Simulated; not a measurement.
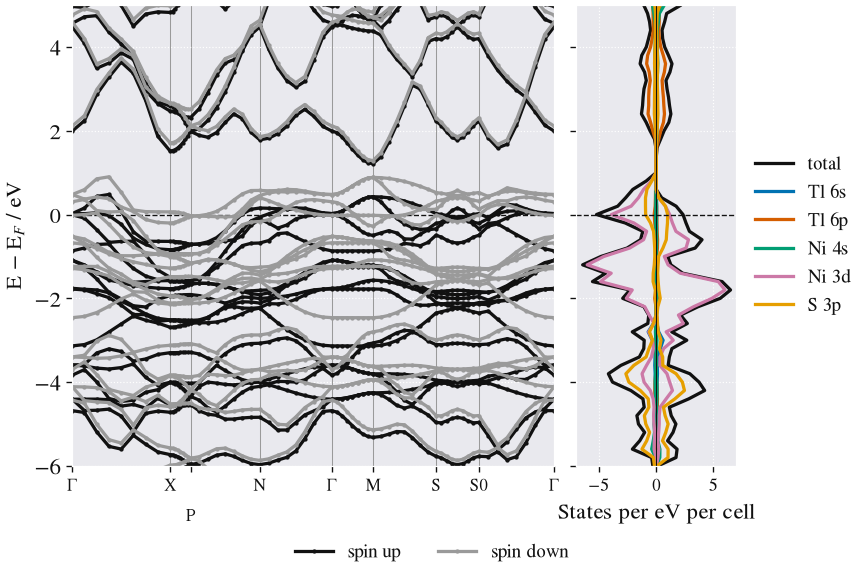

Band structure and density of states. Energies are counted from the Fermi level. The path runs straight from each named point to the next. The partial curves are projected on Löwdin-orthogonalised atomic shells. Spin-down states are drawn negative.

Structure: TlNi₂S₂, space group I4/mmm, 5 atoms in the cell.

Computed with an electronic-structure code: DFT, PBE, PAW with the program's default frozen-core files, scalar-relativistic, spin-polarised, 10×10×13 k mesh, 420 eV cutoff.

**Metal, semiconductor or insulator?**

A metal: bands cross the Fermi level along this path.

**What is the density of states at the Fermi level?**

The density of states at the Fermi level is about 6 per eV and cell (mean within 0.25 eV), or 1.2 per atom.

The atoms aren't at rest in this cell (largest force 1.5 eV/Å), so the relaxed material can differ. Spin-orbit coupling is left out, which matters for Tl.

Cost: the run behind this (5 atoms in its input) took 2.1 min of wall time on 2 threads (processor not recorded). The program was a development build.
